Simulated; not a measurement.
# SmB2 (P6/mmm): phonons and vibrational spectra

Aim: the vibrations of SmB2 (P6/mmm), their spectra, and whether the structure is stable.

Program: an electronic-structure code. Level of theory: DFT PBEsol, scalar-relativistic, plane waves, PAW. Results are calculated unless marked as measured.

In doubt: a part-filled 4f shell, where there is one, can sit in one of many states (steps 2, 3, 4, 5, 7), so energies may not be the lowest and differences between runs may mislead; derivatives with an open 4f shell can jump between states (steps 2, 3, 4, 5, 7), which bears on forces and vibrations; warnings of the run leave room for a lower electronic state (steps 4, 5), so energies may not be the lowest and differences between runs may mislead.

## 1. Set-up

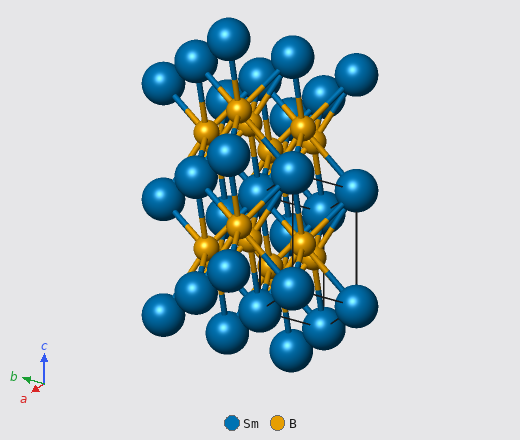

Start, viewed from a free direction; samarium blue, boron orange. 2×2×2 cells are drawn. Some periodic images of atoms are drawn too.

## 2. A magnetic order at the starting cell, 3 atoms

Phonons depend on the magnetic state, so simple orders are compared first, at the starting cell. This run starts ferromagnetic.

input.yaml reads:

```yaml
crystal:
  lattice:
    - [3.31, 0.0, 0.0]
    - [-1.655, 2.8665440865, 0.0]
    - [0.0, 0.0, 4.019]
  atoms:
    - { symbol: Sm, position: [0.0, 0.0, 0.0], spin: 5.0 }
    - { symbol: B, position: [0.3333333333, 0.6666666667, 0.5] }
    - { symbol: B, position: [0.6666666667, 0.3333333333, 0.5] }
kpoints:
  mp_grid: { grid: [12, 12, 8] }
hamiltonian:
  xc: pbesol
scf:
  occupations: { method: gaussian, width: 0.05 }
  max_iter: 100
output:
  forces: true
  stress: true
  eigenvalues: true
  populations: true
magnetization:
  spin_polarized: true
```

Command:

```sh
$ dft run input.yaml --threads 4 --pin off --max-ram 14336MiB --backend cpu --events-out ev --progress --plain --runs-dir out
```

Numbers of over 12 decimals in the logs are rounded to 6 here.

The log of the run:

```text
[...]
k-point 94 ↓: bands = [... 7 lower, 13.9081, 13.9081, 16.8135, 16.9095, 16.9828, 16.9828, 17.0364, 17.0364, ... 4 higher]
--- Löwdin populations: 3 sites ---
  site symbol       q [e]    m [muB]
     0     Sm     15.8225     5.7858
     1      B      3.0765    -0.0324
     2      B      3.0765    -0.0324
  spilling = 0.001113 (of n_electrons = 22.000000)
[key lines of the parts left out:]
SCF converged after 18 iterations
Magnetization: 5.7279 μB (13.8639 up, 8.1361 down)
Free energy (F): -8450.953711 eV
Fermi energy:    13.567179 eV
P = ⅓ Tr σ = -5.6679 GPa (-56.679 kbar)
```

Elapsed: 10 s, on 4 threads of Arm Neoverse V1, shared host; peak memory 0.39 GiB.

Numbers from this step:

```yaml
magnetization: 5.728 μB
absolute_magnetization: 5.896 μB
site_moments: 5.364, -0.02276, -0.02276 μB
pressure: -5.668 GPa
volume_per_atom: 12.71 Å³
gap_on_the_k_mesh: 0 eV
```

The cell carries a net spin moment of 5.73 μB and an absolute one of 5.90 μB.

## 3. A magnetic order at the starting cell, 6 atoms

Phonons depend on the magnetic state, so simple orders are compared first, at the starting cell. This run starts antiferromagnetic, q = (0.5, 0.5, 0.5).

System of this step: SmB2 (P6/mmm). Symmetry: P6/mmm, No. 191, hexagonal system. The conventional cell has a = 3.310 Å, b = 3.310 Å, c = 4.019 Å, α = 90.00°, β = 90.00°, γ = 120.00°. Nearest to Sm lie 12 B at 2.77 Å. B has 3 B at 1.91 Å and 6 Sm at 2.77 Å nearest. Farther neighbours are not listed.

input.yaml, the sections that differ from step 2:

```yaml
crystal:
  lattice:
    - [-1.655, -2.8665440865, 0.0]
    - [1.655, -2.8665440865, -4.019]
    - [1.655, -2.8665440865, 4.019]
  atoms:
    - { symbol: Sm, position: [0.0, 0.5, 0.5], spin: -5.0 }
    - { symbol: Sm, position: [0.0, 0.0, 0.0], spin: 5.0 }
    - { symbol: B, position: [0.6666666667, 0.0833333333, 0.5833333333] }
    - { symbol: B, position: [0.6666666667, 0.5833333333, 0.0833333333] }
    - { symbol: B, position: [0.3333333333, 0.4166666667, 0.9166666667] }
    - { symbol: B, position: [0.3333333333, 0.9166666667, 0.4166666667] }
kpoints:
  mp_grid: { grid: [10, 10, 10] }
# hamiltonian, scf, output, magnetization: as in step 2
```

The log of the run:

```text
Warning: where an SCF of this run starts from atoms to list the orders of its open shells, Sm (site 0, from 0) starts with -5.22 μB on its 4f shell, in the place of the -5.00 μB that the deck gives it: an open f shell starts with all that it can hold by Hund's first rule. To start from spheres of the given moment, type scf.initial_density.shell_occupations: []
[...]
--- Löwdin populations: 6 sites ---
  site symbol       q [e]    m [muB]
     0     Sm     15.8224    -5.5329
     1     Sm     15.8223     5.5328
     2      B      3.0762    -0.0000
     3      B      3.0762    -0.0000
     4      B      3.0762    -0.0000
     5      B      3.0762    -0.0000
  spilling = 0.001145 (of n_electrons = 44.000000)
[key lines of the parts left out:]
SCF converged after 20 iterations
Magnetization: -0.0000 μB (22.0000 up, 22.0000 down)
Free energy (F): -16901.819391 eV
Fermi energy:    13.482473 eV
P = ⅓ Tr σ = -6.4602 GPa (-64.602 kbar)
```

Wall time 3.6 min (4 threads); peak memory 3.5 GiB; 14 min of CPU time.

The cell carries a net spin moment of 0.00 μB and an absolute one of 11.03 μB, so the moments cancel.

## 4. A magnetic order at the starting cell, 6 atoms (run 2)

Phonons depend on the magnetic state, so simple orders are compared first, at the starting cell. This run starts antiferromagnetic, q = (0, 0, 0.5).

input.yaml, the sections that differ from step 3:

```yaml
crystal:
  lattice:
    - [1.655, 2.8665440865, 0.0]
    - [-1.655, 2.8665440865, 0.0]
    - [0.0, 0.0, 8.038]
  atoms:
    - { symbol: Sm, position: [0.0, 0.0, 0.0], spin: 5.0 }
    - { symbol: Sm, position: [0.0, 0.0, 0.5], spin: -5.0 }
    - { symbol: B, position: [0.3333333333, 0.3333333334, 0.25] }
    - { symbol: B, position: [0.3333333333, 0.3333333334, 0.75] }
    - { symbol: B, position: [0.6666666667, 0.6666666666, 0.25] }
    - { symbol: B, position: [0.6666666667, 0.6666666666, 0.75] }
kpoints:
  mp_grid: { grid: [12, 12, 4] }
# hamiltonian, scf, output, magnetization: as in step 3
```

The log of the run:

```text
[...]
Crystal: 6 atoms, lattice volume = 76.267 Å³
Basis set: ecut = 420 eV, 1515 PW (Γ), exchange–correlation on 48×48×108 points (8 copies of the dense FFT grid, shifted against one another)
Bands: 36, of which v1, the nominal top of the filled ones, is band 22 counted from 1 (21 counted from 0)
[...]
--- Löwdin populations: 6 sites ---
  site symbol       q [e]    m [muB]
     0     Sm     15.8104     5.6177
     1     Sm     15.8104    -5.6176
     2      B      3.0824    -0.0000
     3      B      3.0824    -0.0000
     4      B      3.0824    -0.0000
     5      B      3.0824    -0.0000
  spilling = 0.001128 (of n_electrons = 44.000000)
[key lines of the parts left out:]
SCF converged after 22 iterations
Magnetization: 0.0000 μB (22.0000 up, 22.0000 down)
Free energy (F): -16901.860406 eV
Fermi energy:    13.505786 eV
P = ⅓ Tr σ = -5.6161 GPa (-56.161 kbar)
```

Run time: 25 s. Hardware: 4 threads; peak memory 0.55 GiB.

The cell carries a net spin moment of 0.00 μB and an absolute one of 11.29 μB, so the moments cancel.

## 5. A magnetic order at the starting cell, 6 atoms (run 3)

Phonons depend on the magnetic state, so simple orders are compared first, at the starting cell. This run starts antiferromagnetic, q = (0.5, 0.5, 0).

input.yaml, the sections that differ from step 4:

```yaml
crystal:
  lattice:
    - [1.655, 2.8665440865, 0.0]
    - [0.0, 0.0, 4.019]
    - [4.965, -2.8665440865, 0.0]
  atoms:
    - { symbol: Sm, position: [0.0, 0.0, 0.0], spin: 5.0 }
    - { symbol: Sm, position: [0.5, 0.0, 0.5], spin: -5.0 }
    - { symbol: B, position: [0.5, 0.5, 0.8333333333] }
    - { symbol: B, position: [0.0, 0.5, 0.3333333333] }
    - { symbol: B, position: [0.5, 0.5, 0.1666666667] }
    - { symbol: B, position: [1.0, 0.5, 0.6666666667] }
kpoints:
  mp_grid: { grid: [8, 8, 6] }
# hamiltonian, scf, output, magnetization: as in step 4
```

The log of the run:

```text
[...]
Crystal: 6 atoms, lattice volume = 76.267 Å³
Basis set: ecut = 420 eV, 1477 PW (Γ), exchange–correlation on 48×54×80 points (8 copies of the dense FFT grid, shifted against one another)
Bands: 36, of which v1, the nominal top of the filled ones, is band 22 counted from 1 (21 counted from 0)
Symmetry: 8 space group operations
[...]
--- Löwdin populations: 6 sites ---
  site symbol       q [e]    m [muB]
     0     Sm     15.8257     5.5648
     1     Sm     15.8258    -5.5648
     2      B      3.0746    -0.0246
     3      B      3.0746     0.0246
     4      B      3.0746    -0.0246
     5      B      3.0746     0.0246
  spilling = 0.001135 (of n_electrons = 44.000000)
[key lines of the parts left out:]
SCF converged after 21 iterations
Magnetization: -0.0000 μB (22.0000 up, 22.0000 down)
Free energy (F): -16901.850281 eV
Fermi energy:    13.503038 eV
P = ⅓ Tr σ = -6.6402 GPa (-66.402 kbar)
```

The job ended after 33 s (4 threads; peak memory 0.7 GiB).

The cell carries a net spin moment of 0.00 μB and an absolute one of 11.10 μB, so the moments cancel.

## 6. The orders compared

An antiferromagnetic start is carried into the relaxation if it ends more than 3 meV per atom below the ferromagnetic start.

This step gave:

* start carried on: ferromagnetic

Orders, by row:

| starting order | atoms | energy from the first start (meV/atom) | largest moment (μB) | gap on mesh (eV) | net moment of the cell (μB) | order kept |
| --- | --- | --- | --- | --- | --- | --- |
| ferromagnetic | 3 | 0 | 5.36 | 0 | 5.73 | yes |
| antiferromagnetic, q = (0.5, 0.5, 0.5) | 6 | 13.8 | 5.25 | 0 | 0 | yes |
| antiferromagnetic, q = (0, 0, 0.5) | 6 | 7.7 | 5.3 | 0 | 0 | yes |
| antiferromagnetic, q = (0.5, 0.5, 0) | 6 | 8.6 | 5.27 | 0 | 0 | yes |

The start carried on is the ferromagnetic one.

## 7. Relaxation

The cell and atoms are relaxed, since residual forces and stress would shift the frequencies.

System of this step: SmB2 (P6/mmm). Symmetry: P6/mmm, No. 191, hexagonal system. The conventional cell has a = 3.310 Å, b = 3.310 Å, c = 4.019 Å, α = 90.00°, β = 90.00°, γ = 120.00°. Nearest to Sm lie 12 B at 2.77 Å. B has 3 B at 1.91 Å and 6 Sm at 2.77 Å nearest. Farther neighbours are not listed.

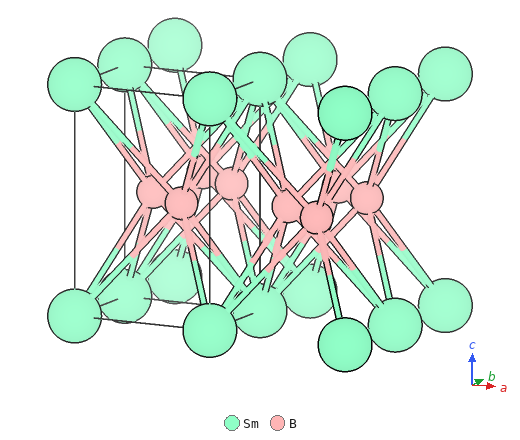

The cell of this step (samarium green, boron pink). 2×2×1 cells are drawn. Some periodic images of atoms are drawn too.

input.yaml, the sections that differ from step 5:

```yaml
crystal:
  lattice:
    - [3.31, 0.0, 0.0]
    - [-1.655, 2.8665440865, 0.0]
    - [0.0, 0.0, 4.019]
  atoms:
    - { symbol: Sm, position: [0.0, 0.0, 0.0], spin: 5.89 }
    - { symbol: B, position: [0.3333333333, 0.6666666667, 0.5] }
    - { symbol: B, position: [0.6666666667, 0.3333333333, 0.5] }
kpoints:
  mp_grid: { grid: [15, 15, 10] }
scf:
  occupations: { method: gaussian, width: 0.1 }
relax:
  adjacent_minimum: "off"
  f_tol: 0.005
  max_steps: 80
  cell: { stress_tol: 0.05 }
# hamiltonian, output, magnetization: as in step 5
```

The log of the run:

```text
[...]
Crystal: 3 atoms, lattice volume = 38.133 Å³
Basis set: ecut = 420 eV, 745 PW (Γ), exchange–correlation on 48×48×54 points (8 copies of the dense FFT grid, shifted against one another)
Bands: 19, of which v1, the nominal top of the filled ones, is band 11 counted from 1 (10 counted from 0)
Symmetry: 24 space group operations
[...]
k-points: 162 of 2250
[...]
Starting moments: Σ|m| = 5.89 μB on 1 of 3 sites
[...]
SCF iter   1: F=—  HF=-8451.401948 eV  |F-HF|=—  |Δ(HF+E_count)|=         —  Δρ=4.00e-2 (↑4.00e-2 ↓2.44e-2)  dr2=2.07e0  dr2_m=7.40e-2  M=5.455 μB ∫|m|=5.522 μB  β_m=0.30  ethr=3.10e-3  ⟨swp⟩=5.2  Hψ=27514  notcnv=0
[...]
SCF iter  13: F=-8450.975939 eV  HF=-8450.975939 eV  |F-HF|=1.95e-9  |Δ(HF+E_count)|=   3.66e-9  Δρ=1.98e-6 (↑1.98e-6 ↓2.98e-7)  dr2=1.80e-9  dr2_m=3.39e-10  M=5.729 μB ∫|m|=5.900 μB  ethr=3.06e-11  ⟨swp⟩=4.8  Hψ=23837  notcnv=0
the search or the solves at the SCF's close seem to have found levels that the self-consistency loop had missed (the run counts 1). By its estimate they hold under 1e-12 electrons; where the run keeps them, the occupations were computed again with them
SCF 1 converged in 13 iterations: F = -8450.975939 eV  dr2 = 1.80e-9
[...]
relax step   1: F+E_penalty+E_count = -8450.97593879 eV  Δ(F+E_penalty+E_count) = +0.000e0 eV  max|allowed force component| = 2.220e-16 eV/Å  Δτ_max = 0.0000 Å  P = -5.449 GPa  Ω = 38.133 Å³  (13 SCF iters, dr2 threshold 1.00e-7 eV, accepted)
Crystal: 3 atoms, lattice volume = 36.648 Å³
[...]
SCF iter  11: F=-8451.036324 eV  HF=-8451.036325 eV  |F-HF|=1.48e-7  |Δ(HF+E_count)|=   3.13e-8  Δρ=2.10e-5 (↑2.10e-5 ↓2.18e-6)  dr2=1.46e-7  dr2_m=3.76e-8  M=5.702 μB ∫|m|=5.899 μB  ethr=9.37e-11  ⟨swp⟩=2.3  Hψ=20692  notcnv=0
SCF 2 converged in 11 iterations: F = -8451.036324 eV  dr2 = 1.46e-7
relax step   2: F+E_penalty+E_count = -8451.03632438 eV  Δ(F+E_penalty+E_count) = -6.039e-2 eV  max|allowed force component| = 4.163e-16 eV/Å  Δτ_max = 0.0000 Å  P = -0.734 GPa  Ω = 36.648 Å³  energy of the carried Pulay correction = +1.153e-3 eV  (11 SCF iters, dr2 threshold 3.00e-7 eV, accepted)
Crystal: 3 atoms, lattice volume = 36.502 Å³
[...]
SCF iter   9: F=-8451.038163 eV  HF=-8451.038164 eV  |F-HF|=1.55e-7  |Δ(HF+E_count)|=   6.28e-8  Δρ=2.09e-5 (↑2.09e-5 ↓1.52e-6)  dr2=1.50e-7  dr2_m=3.64e-8  M=5.703 μB ∫|m|=5.908 μB  ethr=8.32e-11  ⟨swp⟩=2.1  Hψ=21372  notcnv=0
SCF 3 converged in 9 iterations: F = -8451.038163 eV  dr2 = 1.50e-7
relax step   3: F+E_penalty+E_count = -8451.03816336 eV  Δ(F+E_penalty+E_count) = -1.839e-3 eV  max|allowed force component| = 3.516e-16 eV/Å  Δτ_max = 0.0000 Å  P = -0.263 GPa  Ω = 36.502 Å³  energy of the carried Pulay correction = +1.266e-3 eV  (9 SCF iters, dr2 threshold 3.00e-7 eV, accepted)
[...]
relax step   4: F+E_penalty+E_count = -8451.03843514 eV  Δ(F+E_penalty+E_count) = -2.718e-4 eV  max|allowed force component| = 2.220e-16 eV/Å  Δτ_max = 0.0000 Å  P = +0.183 GPa  Ω = 36.386 Å³  energy of the carried Pulay correction = +1.360e-3 eV  (8 SCF iters, dr2 threshold 3.00e-7 eV, accepted)
[...]
relax step   5: F+E_penalty+E_count = -8451.03842478 eV  Δ(F+E_penalty+E_count) = +1.036e-5 eV  max|allowed force component| = 1.480e-16 eV/Å  Δτ_max = 0.0000 Å  P = -0.000 GPa  Ω = 36.434 Å³  energy of the carried Pulay correction = +1.321e-3 eV  (9 SCF iters, dr2 threshold 1.32e-7 eV, accepted)
Basis set: ecut = 420 eV, 745 PW (Γ), exchange–correlation on 48×48×60 points (8 copies of the dense FFT grid, shifted against one another)
[...]
SCF iter   8: F=-8451.037349 eV  HF=-8451.037349 eV  |F-HF|=5.46e-12  |Δ(HF+E_count)|=  1.82e-12  Δρ=1.74e-7 (↑1.74e-7 ↓1.85e-8)  dr2=1.05e-11  dr2_m=2.58e-12  M=5.698 μB ∫|m|=5.902 μB  ethr=1.00e-12  ⟨swp⟩=3.9  Hψ=22260  notcnv=0
SCF 6 converged in 8 iterations: F = -8451.037349 eV  dr2 = 1.05e-11
relax step   6: F+E_penalty+E_count = -8451.03734942 eV  Δ(F+E_penalty+E_count) = +1.075e-3 eV  max|allowed force component| = 2.961e-16 eV/Å  Δτ_max = 0.0000 Å  P = -0.023 GPa  Ω = 36.434 Å³  stress off target by 3.35e-2 GPa  SCF on the basis re-selected at this cell (its energy is not comparable with the rows above)  (8 SCF iters)
basis re-selected at this cell: Δ(F+E_penalty+E_count) = +1.075e-3 eV, ΔP = -0.023 GPa vs the last step (what re-selecting the basis moved, of the pressure what is left beyond the Pulay correction that the steps carried, after the strain that the cell walked since its last selection, with what the two solves' SCF thresholds leave and, on support functions, any second-order correction that the steps lacked; it is no measure of the basis error at this ecutwfc). The dense FFT grid was sized anew with the basis: this SCF ran on 24×24×30 points, the steps before it on 24×24×27, so part of this shift can come from that change (see relax.cell in the input reference). [rest of the remark cut]
SCF converged after 8 iterations
Magnetization: 5.6983 μB (13.8492 up, 8.1508 down)
Absolute magnetization: 5.9032 μB (∫|ρ↑−ρ↓|, with the PAW one-centre terms)
[...]
Per-site moments (μB) at R_I (Å): [(5.369647, 1.137455), (-0.031115, 0.764373), (-0.031115, 0.764373)]
Free energy (F): -8451.037349 eV
[...]
Internal energy: -8450.985264 eV  (E = F + TS)
E sigma→0 (E₀):  -8451.011306 eV
Entropy (-TS):   -0.052086 eV (-17.362 meV/atom)
Fermi energy:    14.309519 eV
[...]
--- Stress (GPa, compression-positive) ---
       -0.033475      -0.000000      -0.000000
       -0.000000      -0.033475       0.000000
       -0.000000       0.000000      -0.001615
  P = ⅓ Tr σ = -0.0229 GPa (-0.229 kbar)
--- Band table (eV; the first three rows and the last of 324) ---
  k-point 0 ↑: bands = [... 7 lower, 13.5939, 13.9297, 13.9297, 14.0175, 14.0175, 14.0297, 14.0297, 14.2468, ... 4 higher]
  k-point 1 ↑: bands = [... 7 lower, 13.5936, 13.7900, 13.7900, 14.0259, 14.0259, 14.2370, 14.2370, 14.2468, ... 4 higher]
  k-point 2 ↑: bands = [... 7 lower, 13.6654, 13.6654, 13.7477, 14.0491, 14.0491, 14.2468, 14.5604, 14.5604, ... 4 higher]
  k-point 161 ↓: bands = [... 7 lower, 14.8308, 14.8308, 17.4819, 17.6442, 17.6442, 17.7583, 17.7751, 17.7751, ... 4 higher]
--- Relaxed structure (5 steps of the walk, 5 accepted, 1 SCFs on fresh bases) ---
  F+E_penalty+E_count = -8451.03734942 eV   max|allowed force component| = 2.961e-16 eV/Å   (the final SCF, on the basis selected at the relaxed cell)
  cell:  # Å, volume = 36.4341 Å³
    - [3.209536, 0, 0]
    - [-1.604768, 2.779540, 0]
    - [0, 0, 4.084072]
  atoms:
    - { symbol: Sm, position: [0, 0, 0] }
    - { symbol: B, position: [0.333333, 0.666667, 0.500000] }
    - { symbol: B, position: [0.666667, 0.333333, 0.500000] }
--- Löwdin populations: 3 sites ---
  site symbol       q [e]    m [muB]
     0     Sm     15.8370     5.7950
     1      B      3.0689    -0.0514
     2      B      3.0689    -0.0514
  spilling = 0.001150 (of n_electrons = 22.000000)
```

Run time: 33 s. Hardware: 4 threads; peak memory 0.52 GiB; 2 min of CPU time.

Relaxation path:

| step | energy less that of the first step (eV) | largest force component (eV/Å) | pressure (GPa) | volume (Å³) |
| --- | --- | --- | --- | --- |
| 1 | 0.0000 | 0.0000 | -5.45 | 38.13 |
| 2 | -0.0604 | 0.0000 | -0.73 | 36.65 |
| 3 | -0.0622 | 0.0000 | -0.26 | 36.50 |
| 4 | -0.0625 | 0.0000 | 0.18 | 36.39 |
| 5 | -0.0625 | 0.0000 | 0.00 | 36.43 |
| 6* | -0.0614 | 0.0000 | -0.02 | 36.43 |

Relaxation steps marked * repeat the geometry before them on a plane-wave basis chosen anew for their cell, so energy and pressure can jump there.

The run keeps the 24 symmetry operations that it works with, so distortions that break them were not tested.

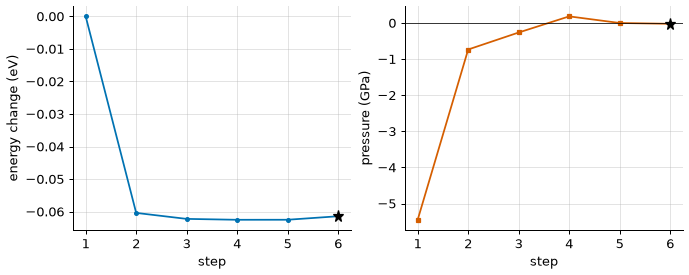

Energy and pressure along the relaxation. Stars mark steps on a basis chosen anew.

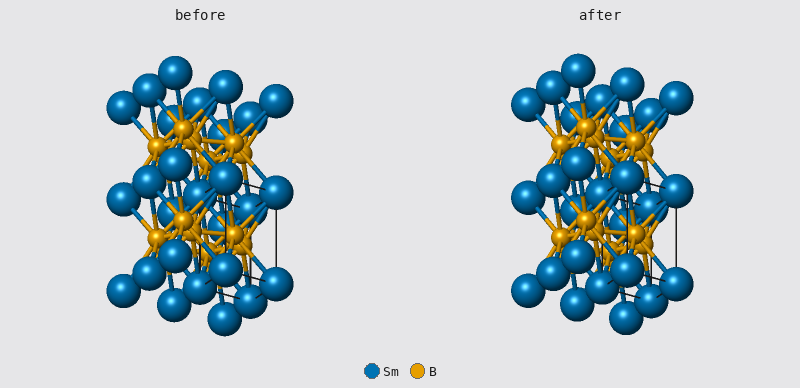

The structure before and after the relaxation, drawn at the same scale.

```
conventional cell, symmetrised  before  after  change
                         a (Å)   3.310  3.210  -3.0 %
                         b (Å)   3.310  3.210  -3.0 %
                         c (Å)   4.019  4.084  +1.6 %
              volume (Å³/atom)   12.71  12.14  -4.5 %
```

Final coordinates:

```cif
data_structure
_symmetry_space_group_name_H-M 'P 1'
_symmetry_Int_Tables_number 1
_cell_length_a 3.2095
_cell_length_b 3.2095
_cell_length_c 4.0841
_cell_angle_alpha 90.000
_cell_angle_beta 90.000
_cell_angle_gamma 120.000
_cell_volume 36.43
loop_
_atom_site_label
_atom_site_type_symbol
_atom_site_fract_x
_atom_site_fract_y
_atom_site_fract_z
_atom_site_occupancy
Sm1 Sm 0.00000 0.00000 0.00000 1
B2 B 0.33333 0.66667 0.50000 1
B3 B 0.66667 0.33333 0.50000 1
```

Numbers from this step:

- magnetization: 5.698 μB
- absolute magnetization: 5.903 μB
- site moments: 5.370, -0.03112, -0.03112 μB
- pressure: -0.02286 GPa
- volume per atom: 12.14 Å³

In this step the volume went from 12.71 to 12.14 Å³/atom.

[end of part 1 of 3]

[Logs are printed without paths, hosts, clocks, repeated set-up lines and the standing remarks that a program may print on its own settings, such as how far it seeks lower states.]

[Hosts, paths, dates, database ids (printed as entryN), source tags and the programs' standing remarks are cut or masked in the printed files.]
